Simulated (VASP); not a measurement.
# InSe: the band gap up a ladder of functionals, part 3 of 6

Aim: the band gap of InSe at many levels of theory on one cell, with the cost of each. LASPH is on for some levels and off for others; the table marks which. The start is a computed cell from the Materials Project.

VASP 6.6.1, plane waves and PAW; the level of theory is named at each step.

Still holding for the runs below: Spin-orbit coupling is off here; with elements this heavy it splits and shifts levels by tenths of an eV or more.

So far, least gap on mesh and path (eV): step 2 (bands, level LDA, k 4×4×1) 0.503; step 3 (bands, level PBEsol, k 4×4×1) 0.622; step 4 (bands, level r2SCAN, k 4×4×1) 1.13.

### 5. Bands with TB-mBJ, k 4×4×1

This step: TB-mBJ; plane waves and PAW (In_d, Se) (VASP 6.6.1).

TB-mBJ is a local potential fitted to gaps: it costs far less than a hybrid but gives no energy.

INCAR

```
SYSTEM = InSe
PREC = Accurate
ENCUT = 400
EDIFF = 1E-06
NELM = 150
ISMEAR = 0
SIGMA = 0.02
LREAL = .FALSE.
ALGO = Normal
METAGGA = MBJ
LASPH = .TRUE.
NBANDS = 59
LORBIT = 11
LWAVE = .FALSE.
LCHARG = .FALSE.
KPAR = 2
NCORE = 4
```

POSCAR

```
InSe
1.0
    4.0473293151      0.0000000000      0.0000000000
   -2.0236646576      3.5050900044      0.0000000000
    0.0000000000      0.0000000000     18.0520649100
In Se
4 4
Direct
    0.0000000000      0.0000000000      0.5773936800
    0.0000000000      0.0000000000      0.4226063200
    0.3333333300      0.6666666700      0.9226095100
    0.3333333300      0.6666666700      0.0773904900
    0.6666666700      0.3333333300      0.8530000700
    0.6666666700      0.3333333300      0.1469999300
    0.3333333300      0.6666666700      0.6470157200
    0.3333333300      0.6666666700      0.3529842800
```

KPOINTS

```
Automatic mesh
0
Gamma
4 4 1
0 0 0
```

KPOINTS_OPT

```
Line mode
12
Line-mode
Reciprocal
  0.00000000   0.00000000   0.00000000 GAMMA
  0.50000000   0.00000000   0.00000000 M

  0.50000000   0.00000000   0.00000000 M
  0.33333333   0.33333333   0.00000000 K

  0.33333333   0.33333333   0.00000000 K
  0.00000000   0.00000000   0.00000000 GAMMA

  0.00000000   0.00000000   0.00000000 GAMMA
  0.00000000   0.00000000   0.50000000 A

  0.00000000   0.00000000   0.50000000 A
  0.50000000   0.00000000   0.50000000 L

  0.50000000   0.00000000   0.50000000 L
  0.33333333   0.33333333   0.50000000 H

  0.33333333   0.33333333   0.50000000 H
  0.00000000   0.00000000   0.50000000 A

  0.50000000   0.00000000   0.50000000 L
  0.50000000   0.00000000   0.00000000 M

  0.33333333   0.33333333   0.00000000 K
  0.33333333   0.33333333   0.50000000 H
```

PAW data sets: In_d and Se (PBE family, release 64).

Command:

```
mpirun -np 8 vasp_std
```

Numbers of over 12 decimals in the logs are rounded to 6 here.

The program printed:

```text
[... set-up lines as in an earlier step ...]
 entering main loop
       N       E                     dE             d eps       ncg     rms          rms(c)
DAV:   1     0.233785311330E+04    0.23379E+04   -0.28262E+04   472   0.117E+03
DAV:   2     0.171728126070E+04   -0.62057E+03   -0.58902E+03   472   0.328E+02
DAV:   3     0.162056568977E+04   -0.96716E+02   -0.93593E+02   571   0.148E+02
DAV:   4     0.161442378060E+04   -0.61419E+01   -0.60906E+01   568   0.385E+01
[...]
DAV:  81     0.162317921651E+04    0.10560E-04   -0.47752E-11   245   0.363E-05    0.116E-04
DAV:  82     0.162317921504E+04   -0.14677E-05   -0.34266E-11   245   0.291E-05    0.109E-04
DAV:  83     0.162317921574E+04    0.70118E-06   -0.14251E-11   245   0.145E-05
   1 F= 0.16231792E+04 E0= 0.16231792E+04  d E =-.231492E-12
 Start KPOINTS_OPT (optional k-point list driver)
k-point batch [1-4\108]
       N       E                     dE             ncg
DAV:   1     0.980494616555E+03    0.53774E+03      472
DAV:   2    -0.153748482796E+04   -0.25180E+04      472
DAV:   3    -0.198283275986E+04   -0.44535E+03      568
DAV:   4    -0.201009402715E+04   -0.27261E+02      560
[...]
DAV:   9    -0.201126416804E+04   -0.17257E-04      696
DAV:  10    -0.201126417012E+04   -0.20779E-05      568
DAV:  11    -0.201126417029E+04   -0.17684E-06      368
[...]
k-point batch [105-108\108]
       N       E                     dE             ncg
DAV:   1     0.740958790355E+03   -0.79973E+04      472
DAV:   2    -0.169418148582E+04   -0.24351E+04      472
DAV:   3    -0.208877882749E+04   -0.39460E+03      540
DAV:   4    -0.211183544959E+04   -0.23057E+02      616
[...]
DAV:   9    -0.211306316819E+04   -0.10578E-04      640
DAV:  10    -0.211306316943E+04   -0.12388E-05      496
DAV:  11    -0.211306316958E+04   -0.14531E-06      368
```

Run time: 80 s. Hardware: 8 MPI ranks of Intel Xeon 6975P-C (Granite Rapids), shared host; peak memory 1.7 GiB; 11 min of CPU time.

From OUTCAR (step 5):

```text
  Total     -282.1548461   -282.1548461   -286.2437818      0.0000000      0.0000000      0.0000000
  in kB    -1765.2389139  -1765.2389140  -1790.8204290      0.0000000      0.0000000      0.0000000
  external PRESSURE =   -1773.7660856 kB  Pullay stress =       0.0000000 kB

 POSITION                                       TOTAL-FORCE (eV/Angst)
 -----------------------------------------------------------------------------------
      0.00000      0.00000     10.42315        -0.000000     -0.000000     -1.451737
      0.00000      0.00000      7.62892        -0.000000     -0.000000      1.451737
     -0.00000      2.33673     16.65501         0.000000     -0.000000      1.463408
     -0.00000      2.33673      1.39706         0.000000      0.000000     -1.463408
      2.02366      1.16836     15.39841        -0.000000     -0.000000     -0.283040
      2.02366      1.16836      2.65365        -0.000000     -0.000000      0.283040
     -0.00000      2.33673     11.67997         0.000000      0.000000      0.283714
     -0.00000      2.33673      6.37210         0.000000      0.000000     -0.283714
 -----------------------------------------------------------------------------------
    total drift:                                0.000194     -0.000112      0.000000

  FREE ENERGIE OF THE ION-ELECTRON SYSTEM (eV)
  ---------------------------------------------------
  free  energy   TOTEN  =      1623.1792157395 eV

  energy  without entropy=     1623.1792157395  energy(sigma->0) =     1623.17921574

[... 2 parts as in an earlier step ...]

[... 1 further part left out ...]
[key lines of the parts left out:]
E-fermi :   3.3144
```

This functional is a potential without an energy, so its energies, forces and stress mean nothing and are not read.

The electronic bands at the labelled points (eV, zero at the valence-band top; v1 is the highest filled band, c1 the lowest empty one):

| point | v4 | v3 | v2 | v1 | c1 | c2 | c3 | c4 |
| --- | --- | --- | --- | --- | --- | --- | --- | --- |
| Γ | -1.05 | -1.05 | -0.71 | 0.00 | 1.61 | 2.15 | 3.05 | 3.07 |
| M | -1.89 | -1.87 | -1.28 | -1.18 | 2.25 | 2.42 | 2.43 | 2.59 |
| K | -1.75 | -1.73 | -1.38 | -1.36 | 2.60 | 2.61 | 3.25 | 3.28 |
| Γ | -1.05 | -1.05 | -0.71 | 0.00 | 1.61 | 2.15 | 3.05 | 3.07 |
| A | -1.07 | -1.07 | -0.38 | -0.36 | 1.90 | 1.91 | 3.06 | 3.07 |
| L | -1.93 | -1.92 | -1.22 | -1.21 | 2.24 | 2.28 | 2.55 | 2.62 |
| H | -1.79 | -1.74 | -1.38 | -1.33 | 2.59 | 2.61 | 3.24 | 3.28 |
| A | -1.07 | -1.07 | -0.38 | -0.36 | 1.90 | 1.91 | 3.06 | 3.07 |
| jump to L | -1.93 | -1.92 | -1.22 | -1.21 | 2.24 | 2.28 | 2.55 | 2.62 |
| M | -1.89 | -1.87 | -1.28 | -1.18 | 2.25 | 2.42 | 2.43 | 2.59 |
| jump to K | -1.75 | -1.73 | -1.38 | -1.36 | 2.60 | 2.61 | 3.25 | 3.28 |
| H | -1.79 | -1.74 | -1.38 | -1.33 | 2.59 | 2.61 | 3.24 | 3.28 |

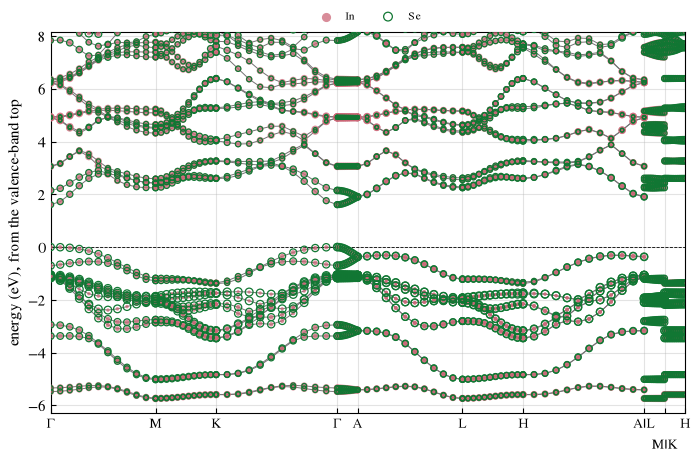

Electronic bands along the path; dots are coloured as in the legend, and their area grows with the weight.

The gap is 1.61 eV, direct at Γ. Against LDA that is +1.10 eV; this run took 1.9 times the core time.

### 6. Bands with AM05, k 4×4×1

This step: AM05; plane waves and PAW (In_d, Se) (VASP 6.6.1).

AM05 is built from the electron gas and the surface model, and does well on lattice constants.

Changes to INCAR since step 5:

```diff
@@ -4,3 +4,3 @@
 EDIFF = 1E-06
-NELM = 150
+NELM = 100
 ISMEAR = 0
@@ -9,4 +9,3 @@
 ALGO = Normal
-METAGGA = MBJ
-LASPH = .TRUE.
+GGA = AM
 NBANDS = 59
```

POSCAR is that of step 5.

KPOINTS is that of step 5.

KPOINTS_OPT is that of step 5.

Command:

```
mpirun -np 8 vasp_std
```

The program printed:

```text
[... set-up lines as in an earlier step ...]
 entering main loop
       N       E                     dE             d eps       ncg     rms          rms(c)
DAV:   1     0.698920970484E+03    0.69892E+03   -0.28486E+04   472   0.117E+03
DAV:   2     0.759423287257E+02   -0.62298E+03   -0.58981E+03   480   0.332E+02
DAV:   3    -0.233148924338E+02   -0.99257E+02   -0.96244E+02   566   0.150E+02
DAV:   4    -0.297724379477E+02   -0.64575E+01   -0.63996E+01   560   0.397E+01
[...]
DAV:  13    -0.290454173828E+02   -0.15932E-04   -0.26596E-05   512   0.225E-02    0.180E-02
DAV:  14    -0.290454191960E+02   -0.18132E-05   -0.49901E-06   528   0.206E-02    0.662E-03
DAV:  15    -0.290454201596E+02   -0.96357E-06   -0.22365E-06   424   0.681E-03
   1 F= -.29045420E+02 E0= -.29045420E+02  d E =-.145856E-20
 Start KPOINTS_OPT (optional k-point list driver)
k-point batch [1-4\108]
       N       E                     dE             ncg
DAV:   1     0.970153747904E+03    0.52739E+03      472
DAV:   2    -0.154738372808E+04   -0.25175E+04      472
DAV:   3    -0.198324104018E+04   -0.43586E+03      568
DAV:   4    -0.201149302213E+04   -0.28252E+02      576
DAV:   5    -0.201243721804E+04   -0.94420E+00      600
DAV:   6    -0.201248868862E+04   -0.51471E-01      760
DAV:   7    -0.201248942317E+04   -0.73455E-03      672
DAV:   8    -0.201248945293E+04   -0.29760E-04      752
DAV:   9    -0.201248945365E+04   -0.72790E-06      496
[...]
k-point batch [105-108\108]
       N       E                     dE             ncg
DAV:   1     0.730114271721E+03   -0.80081E+04      472
DAV:   2    -0.171166630566E+04   -0.24418E+04      472
DAV:   3    -0.209928219502E+04   -0.38762E+03      554
DAV:   4    -0.212346964602E+04   -0.24187E+02      600
DAV:   5    -0.212439097753E+04   -0.92133E+00      664
DAV:   6    -0.212443196396E+04   -0.40986E-01      776
DAV:   7    -0.212443240955E+04   -0.44559E-03      704
DAV:   8    -0.212443243519E+04   -0.25641E-04      728
DAV:   9    -0.212443243586E+04   -0.66926E-06      480
```

The job ended after 42 s (8 MPI ranks; peak memory 1.6 GiB).

From OUTCAR (step 6):

```text
  Total       -0.1632124     -0.1632124     -0.1630537      0.0000000      0.0000000      0.0000000
  in kB       -1.0211022     -1.0211022     -1.0201089      0.0000000      0.0000000      0.0000000
  external PRESSURE =      -1.0207711 kB  Pullay stress =       0.0000000 kB

 POSITION                                       TOTAL-FORCE (eV/Angst)
 -----------------------------------------------------------------------------------
      0.00000      0.00000     10.42315        -0.000000     -0.000000     -0.051087
      0.00000      0.00000      7.62892        -0.000000     -0.000000      0.051087
     -0.00000      2.33673     16.65501         0.000000     -0.000000      0.052838
     -0.00000      2.33673      1.39706         0.000000     -0.000000     -0.052838
      2.02366      1.16836     15.39841         0.000000      0.000000      0.008757
      2.02366      1.16836      2.65365         0.000000      0.000000     -0.008757
     -0.00000      2.33673     11.67997        -0.000000      0.000000     -0.009230
     -0.00000      2.33673      6.37210        -0.000000      0.000000      0.009230
 -----------------------------------------------------------------------------------
    total drift:                                0.000017     -0.000010      0.000000

  FREE ENERGIE OF THE ION-ELECTRON SYSTEM (eV)
  ---------------------------------------------------
  free  energy   TOTEN  =       -29.0454201596 eV

  energy  without entropy=      -29.0454201596  energy(sigma->0) =      -29.04542016

[... 2 parts as in an earlier step ...]

[... 1 further part left out ...]
[key lines of the parts left out:]
E-fermi :   3.1248
```

Electronic bands along the path, in eV, zero at the valence-band top; v1 is the highest filled band, c1 the lowest empty one:

```csv
point,v4,v3,v2,v1,c1,c2,c3,c4
Γ,-0.95,-0.95,-0.93,0.00,0.70,1.46,2.19,2.22
M,-1.94,-1.87,-1.45,-1.32,1.69,1.71,1.91,1.94
K,-1.78,-1.76,-1.55,-1.52,2.15,2.16,2.62,2.66
Γ,-0.95,-0.95,-0.93,0.00,0.70,1.46,2.19,2.22
A,-0.97,-0.97,-0.55,-0.54,1.16,1.17,2.21,2.21
L,-1.91,-1.91,-1.39,-1.35,1.60,1.69,1.91,2.05
H,-1.86,-1.77,-1.55,-1.46,2.12,2.17,2.62,2.69
A,-0.97,-0.97,-0.55,-0.54,1.16,1.17,2.21,2.21
jump to L,-1.91,-1.91,-1.39,-1.35,1.60,1.69,1.91,2.05
M,-1.94,-1.87,-1.45,-1.32,1.69,1.71,1.91,1.94
jump to K,-1.78,-1.76,-1.55,-1.52,2.15,2.16,2.62,2.66
H,-1.86,-1.77,-1.55,-1.46,2.12,2.17,2.62,2.69
```

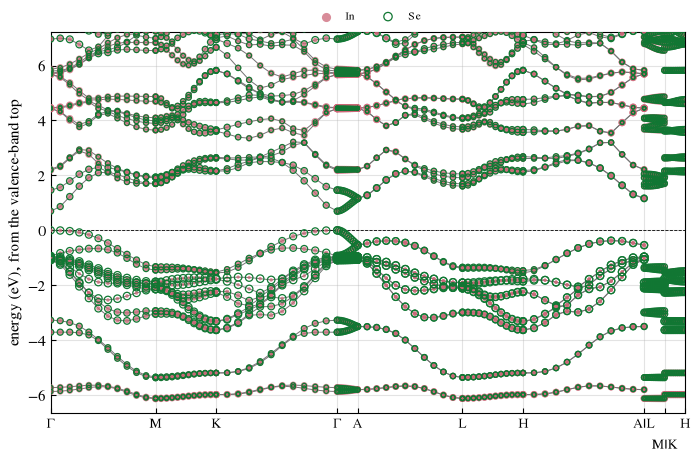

Electronic bands along the path; dots are coloured as in the legend, and their area grows with the weight.

The gap is 0.70 eV, direct at Γ. Against LDA that is +0.19 eV; the cost is about the same.

### 7. Bands with BLYP, k 4×4×1

This step: BLYP; plane waves and PAW (In_d, Se) (VASP 6.6.1).

BLYP comes from molecular chemistry and underbinds dense solids.

Changes to INCAR since step 6:

```diff
@@ -9,3 +9,7 @@
 ALGO = Normal
-GGA = AM
+GGA = B5
+ALDAX = 1
+AGGAX = 1
+AGGAC = 1
+ALDAC = 0
 NBANDS = 59
```

POSCAR is that of step 6.

KPOINTS is that of step 6.

KPOINTS_OPT is that of step 6.

Command:

```
mpirun -np 8 vasp_std
```

The program printed:

```text
[banner, memory and clock lines left out]
running    8 mpi-ranks, on    1 nodes
[...]
[... a notice as in an earlier step ...]

 LDA part: xc-table for (Slater(with rela. corr.)+VWN5), standard interpolation
 POSCAR, INCAR and KPOINTS ok, starting setup
[...]
entering main loop
       N       E                     dE             d eps       ncg     rms          rms(c)
DAV:   1     0.710891818925E+03    0.71089E+03   -0.28551E+04   472   0.118E+03
DAV:   2     0.830656366232E+02   -0.62783E+03   -0.59452E+03   480   0.333E+02
DAV:   3    -0.182981827581E+02   -0.10136E+03   -0.98294E+02   561   0.151E+02
DAV:   4    -0.249388195831E+02   -0.66406E+01   -0.65805E+01   560   0.404E+01
[...]
DAV:  13    -0.238762752716E+02   -0.15906E-05   -0.93752E-06   560   0.140E-02    0.187E-02
DAV:  14    -0.238762770465E+02   -0.17748E-05   -0.16753E-06   400   0.956E-03    0.888E-03
DAV:  15    -0.238762763787E+02    0.66780E-06   -0.93074E-07   400   0.817E-03
   1 F= -.23876276E+02 E0= -.23876276E+02  d E =-.482432E-28
 Start KPOINTS_OPT (optional k-point list driver)
k-point batch [1-4\108]
       N       E                     dE             ncg
DAV:   1     0.110311282532E+04    0.66035E+03      472
DAV:   2    -0.142488956159E+04   -0.25280E+04      472
DAV:   3    -0.186547644003E+04   -0.44059E+03      571
DAV:   4    -0.189409314293E+04   -0.28617E+02      576
[...]
DAV:   8    -0.189512040918E+04   -0.31037E-04      752
DAV:   9    -0.189512041044E+04   -0.12565E-05      544
DAV:  10    -0.189512041052E+04   -0.79968E-07      368
[...]
k-point batch [105-108\108]
       N       E                     dE             ncg
DAV:   1     0.863319192940E+03   -0.78749E+04      472
DAV:   2    -0.158657212272E+04   -0.24499E+04      472
DAV:   3    -0.197969422875E+04   -0.39312E+03      559
DAV:   4    -0.200433560716E+04   -0.24641E+02      600
DAV:   5    -0.200529864952E+04   -0.96304E+00      640
DAV:   6    -0.200534100611E+04   -0.42357E-01      784
DAV:   7    -0.200534147487E+04   -0.46876E-03      712
DAV:   8    -0.200534149925E+04   -0.24376E-04      760
DAV:   9    -0.200534149996E+04   -0.71826E-06      480
```

It took 45 s on 8 MPI ranks; peak memory 1.6 GiB; 5.8 min of CPU time.

OUTCAR, selected parts (step 7):

```text
  Total        7.4835369      7.4835369      5.1834706     -0.0000000      0.0000000     -0.0000000
  in kB       46.8190810     46.8190810     32.4292284     -0.0000000      0.0000000     -0.0000000
  external PRESSURE =      42.0224635 kB  Pullay stress =       0.0000000 kB

 POSITION                                       TOTAL-FORCE (eV/Angst)
 -----------------------------------------------------------------------------------
      0.00000      0.00000     10.42315        -0.000000      0.000000     -0.165005
      0.00000      0.00000      7.62892        -0.000000      0.000000      0.165005
     -0.00000      2.33673     16.65501        -0.000000     -0.000000      0.167745
     -0.00000      2.33673      1.39706        -0.000000     -0.000000     -0.167745
      2.02366      1.16836     15.39841         0.000000     -0.000000     -0.476389
      2.02366      1.16836      2.65365         0.000000     -0.000000      0.476389
     -0.00000      2.33673     11.67997        -0.000000      0.000000      0.474625
     -0.00000      2.33673      6.37210        -0.000000      0.000000     -0.474625
 -----------------------------------------------------------------------------------
    total drift:                                0.000018     -0.000010      0.000000

  FREE ENERGIE OF THE ION-ELECTRON SYSTEM (eV)
  ---------------------------------------------------
  free  energy   TOTEN  =       -23.8762763787 eV

  energy  without entropy=      -23.8762763787  energy(sigma->0) =      -23.87627638

[... 2 parts as in an earlier step ...]

[... 1 further part left out ...]
[key lines of the parts left out:]
E-fermi :   3.5706
```

At this level the cell is under a pressure of 4.2 GPa, so at these settings it is away from equilibrium.

The electronic bands at the labelled points (eV, zero at the valence-band top; v1 is the highest filled band, c1 the lowest empty one):

| point | v4 | v3 | v2 | v1 | c1 | c2 | c3 | c4 |
| --- | --- | --- | --- | --- | --- | --- | --- | --- |
| Γ | -0.96 | -0.92 | -0.92 | 0.00 | 0.66 | 1.45 | 2.28 | 2.32 |
| M | -1.91 | -1.83 | -1.45 | -1.31 | 1.65 | 1.79 | 1.88 | 2.02 |
| K | -1.75 | -1.74 | -1.56 | -1.53 | 2.24 | 2.25 | 2.54 | 2.58 |
| Γ | -0.96 | -0.92 | -0.92 | 0.00 | 0.66 | 1.45 | 2.28 | 2.32 |
| A | -0.94 | -0.94 | -0.56 | -0.55 | 1.14 | 1.16 | 2.30 | 2.31 |
| L | -1.87 | -1.87 | -1.38 | -1.33 | 1.62 | 1.69 | 1.96 | 2.09 |
| H | -1.84 | -1.74 | -1.56 | -1.46 | 2.18 | 2.26 | 2.55 | 2.63 |
| A | -0.94 | -0.94 | -0.56 | -0.55 | 1.14 | 1.16 | 2.30 | 2.31 |
| jump to L | -1.87 | -1.87 | -1.38 | -1.33 | 1.62 | 1.69 | 1.96 | 2.09 |
| M | -1.91 | -1.83 | -1.45 | -1.31 | 1.65 | 1.79 | 1.88 | 2.02 |
| jump to K | -1.75 | -1.74 | -1.56 | -1.53 | 2.24 | 2.25 | 2.54 | 2.58 |
| H | -1.84 | -1.74 | -1.56 | -1.46 | 2.18 | 2.26 | 2.55 | 2.63 |

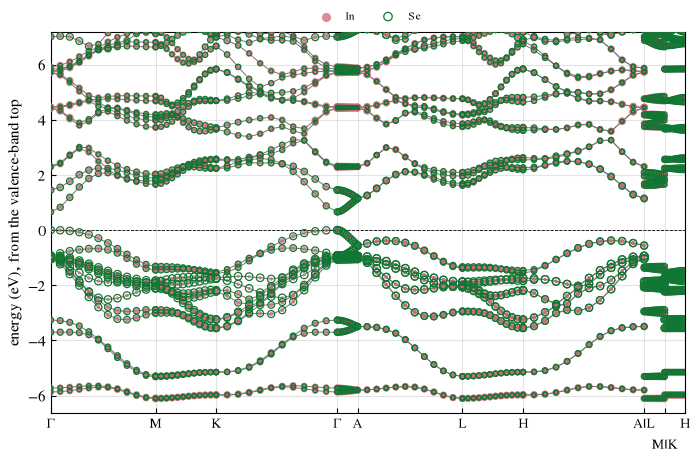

Electronic bands along the path; dots are coloured as in the legend, and their area grows with the weight.

The gap is 0.66 eV, direct at Γ. Against LDA that is +0.16 eV; the cost is about the same.

(Part 3 of 6 ends here.)

[Lines on the potential files, build, host, timing and source positions are cut from VASP's logs without a mark.]

[Logs are printed without paths, hosts, clocks, repeated set-up lines and the standing remarks that a program may print on its own settings, such as how far it seeks lower states.]

[Hosts, paths, dates, database ids (printed as entryN), source tags and the programs' standing remarks are cut or masked in the printed files.]

[A measured line is paired with the nearest computed mode of its activity, which favours agreement.]

[In band tables of VASP the shares of atoms and orbitals are scaled to a sum of 1 inside the atoms' spheres.]
